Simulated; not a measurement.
**CH4AlBO: single-point calculation**

CH4AlBO, computed with RKS wB97M-V/def2-TZVPP.

The geometry comes from this level: PBE0-D4/def2-TZVP.

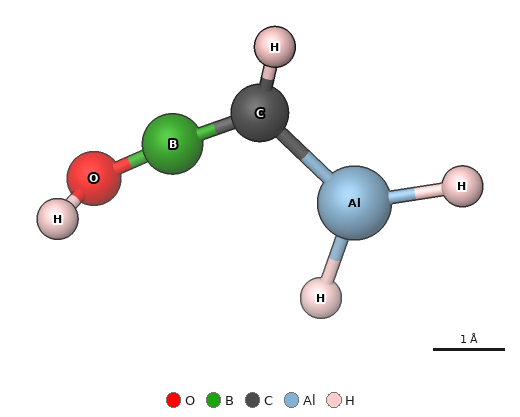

**Figure 1.** The structure (ball-and-stick view, seen at a tilt). Sticks mark near contacts. Bond lengths as drawn: Al–C 1.90 Å, Al–H 1.59 Å, B–C 1.38 Å, B–O 1.31 Å, C–H 1.08 Å and H–O 0.96 Å.

The input
```yaml
crystal:
  periodic: [false, false, false]
  atoms:
    - {symbol: O, position_ang: [1.006977, 0.354380, 2.226444]}
    - {symbol: B, position_ang: [0.735362, 0.550156, 0.955348]}
    - {symbol: C, position_ang: [0.356067, 0.656239, -0.370404]}
    - {symbol: Al, position_ang: [-0.373676, -0.985434, -0.987027]}
    - {symbol: H, position_ang: [0.442031, 1.533955, -0.997248]}
    - {symbol: H, position_ang: [1.878839, 0.007426, 2.435831]}
    - {symbol: H, position_ang: [-0.923327, -1.164821, -2.465353]}
    - {symbol: H, position_ang: [-0.400203, -2.199681, 0.043750]}
basis:
  gaussian: {orbitals: def2-TZVPP}
hamiltonian: {xc: {name: wB97M-V}}
```

Machine: 2 threads of Arm Neoverse V2, 23 GiB of memory available, shared host.

Run as:
```bash
dft run in.yaml --threads 2 --pin off --events-out ev --progress --plain --max-ram 4352MiB
```

Log
```
Functional definition: wB97M-V
  name "wB97M-V"
  cite "Mardirossian & Head-Gordon, J. Chem. Phys. 144, 214110 (2016) doi:10.1063/1.4952647"
  cite "Becke, J. Chem. Phys. 107, 8554 (1997) doi:10.1063/1.475007"
  cite "Vydrov & Van Voorhis, J. Chem. Phys. 133, 244103 (2010) doi:10.1063/1.3521275"
  # Of w^i u^j: cxij and so on, Table III.
  parameter omega = 0.3/bohr
  parameter cx = 0.15
  parameter cx01 = 1.007
  parameter cx10 = 0.259
  parameter css00 = 0.443
  parameter css04 = -1.437
  parameter css10 = -4.535
  parameter css20 = -3.390
  parameter css43 = 4.278
  parameter cos00 = 1.000
  parameter cos10 = 1.358
  parameter cos20 = 2.924
  parameter cos21 = -8.812
  parameter cos60 = -1.390
  parameter cos61 = 9.142
  parameter b = 6.0
  parameter c = 0.01
  gx(w, u) = 1 - cx + cx01*u + cx10*w
  gss(w, u) = css00 + css04*u^4 + css10*w + css20*w^2 + css43*w^4*u^3
  gos(w, u) = cos00 + cos10*w + (cos20 + cos21*u)*w^2 + (cos60 + cos61*u)*w^6
  exchange = spin_sum(e_x_unif_sr(omega)*gx(b97_w, b97_u_x)) + cx*exact_x_sr(omega) + exact_x_lr(omega)
  correlation = spin_sum(e_c_pw_mod_same_spin*gss(b97_w, b97_u_same))
      + integral(e_c_pw_mod_opposite_spin*gos(b97_w_opposite, b97_u_opposite)) + vv10(b, c)
1008 factors; their error is unknown
259 factors; integrals over basis functions are off by at most 1.2e-5 eV
mean field evaluation 1: about -10415.1395 eV, gradient 5.9e1 eV
mean field evaluation 2: about -10416.4375 eV, gradient 5.3e1 eV
mean field evaluation 4: about -10422.1980 eV, gradient 1.4e0 eV
mean field evaluation 8: about -10422.2078 eV, gradient 6.2e-2 eV
mean field evaluation 16: about -10422.2141 eV, gradient 3.1e-5 eV
mean field -10422.21410948 eV, -383.0093040930 hartree, gradient 3.1e-5 eV, S^2 0.000000; 0 other end points of the search recorded, 0 dependent functions left out
reference -10422.21416382 eV, -383.0093060900 hartree; 18, 18 occupied and 173, 173 virtual orbitals, 1008 factors
Total energy: -10422.21416382 eV, -383.0093060900 hartree
```

Summary

| quantity | value |
| --- | --- |
| outcome | converged |
| total energy | −10422.2142 eV |
| SCF solution under orbital rotations | stable |
| wall time | 9 s (CPU time 17 s) |
| peak memory | 0.49 GiB |
